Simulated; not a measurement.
# A wrong correction and its price: H_i in AlH₃

An H interstitial, placed in a void with 6 neighbours (H_i) in AlH₃ (Fd3̄m), in a supercell of 64 atoms. The total energies were computed with PBEsol. The same total energies are turned into formation energies twice: with the image charges screened by the host's static dielectric constant, and with no image correction.

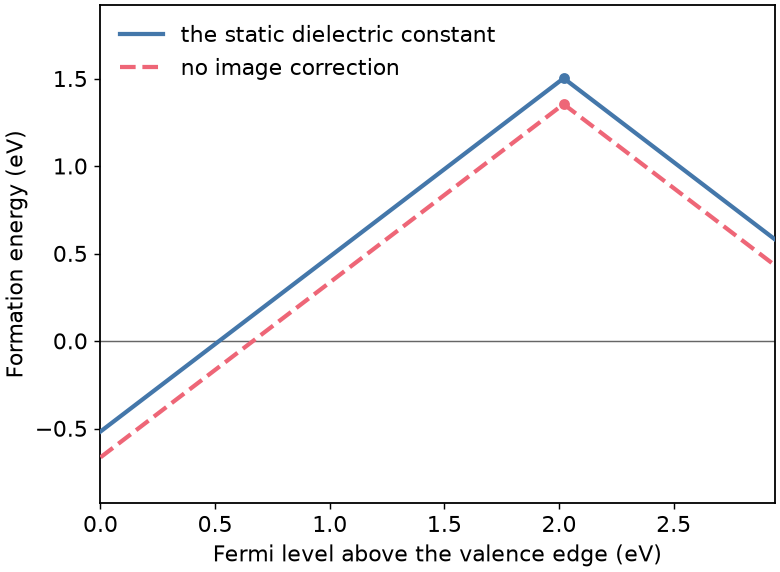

| charge state | static dielectric constant (eV) | no image correction (eV) | difference (eV) |
| --- | --- | --- | --- |
| +1 | −0.52 | −0.66 | −0.15 |
| 0 | 2.24 | 2.24 | 0.00 |
| −1 | 3.52 | 3.37 | −0.15 |

A very large dielectric constant was given, which removes the image correction; the state −1 shifts down by 0.15 eV, while the neutral one stays. ε(+1/−1) moves from 2.02 to 2.02 eV above the valence edge. Energies are for the Fermi level at the valence edge, with pure elements as references.

Measured cost of this study's runs, whether or not they are used above, all on 4 threads of Arm Neoverse V2, shared host:

| run | level | formula | atoms | charge | k-mesh | cutoff | runs | wall time |
| --- | --- | --- | --- | --- | --- | --- | --- | --- |
| relaxation of atoms | PBEsol | Al16H49 | 65 | -1 | 1×1×1 | 420 eV | 1 | 35 s |
| relaxation of atoms | PBEsol, spin-polarised | Al16H49 | 65 | 0 | 1×1×1 | 420 eV | 1 | 21 s |
| relaxation of atoms | PBEsol | Al16H49 | 65 | +1 | 1×1×1 | 420 eV | 1 | 55 s |
| relaxation of atoms | PBEsol, spin-polarised | Al16H49 | 65 | +1 | 1×1×1 | 420 eV | 1 | 28 s |
| relaxation of atoms | PBEsol | AlH3 | 64 | 0 | 1×1×1 | 420 eV | 1 | 4.7 s |
| SCF and bands | PBEsol | AlH3 | 16 | 0 | 6×6×6 | 420 eV | 2 | 6.5 to 7.4 s each |
| SCF, from a saved state | PBEsol | Al16H49 | 65 | -1 | 2×2×2 | 420 eV | 1 | 18 s |
| SCF, from a saved state | PBEsol, spin-polarised | Al16H49 | 65 | 0 | 2×2×2 | 420 eV | 3 | 30 to 35 s each |
| SCF and fields at the nuclei, from a saved state | PBEsol, spin-polarised | Al16H49 | 65 | 0 | 2×2×2 | 420 eV | 1 | 38 s |
| SCF, from a saved state | PBEsol | Al16H49 | 65 | +1 | 2×2×2 | 420 eV | 1 | 15 s |
| SCF and fields at the nuclei, from a saved state | PBEsol, spin-polarised | Al16H49 | 65 | +1 | 2×2×2 | 420 eV | 1 | 34 s |
| SCF | PBEsol | AlH3 | 64 | 0 | 2×2×2 | 420 eV | 1 | 4.7 s |
| place-levels (post-processing) | PBEsol | Al16H49 | 65 | 0 | – | – | 1 | 0.4 s |
| place-levels (post-processing) (altered settings) | PBEsol | Al16H49 | 65 | 0 | – | – | 1 | 0.39 s |

Each time is that of one step. Some steps read the files of earlier runs, which need not all be listed here.
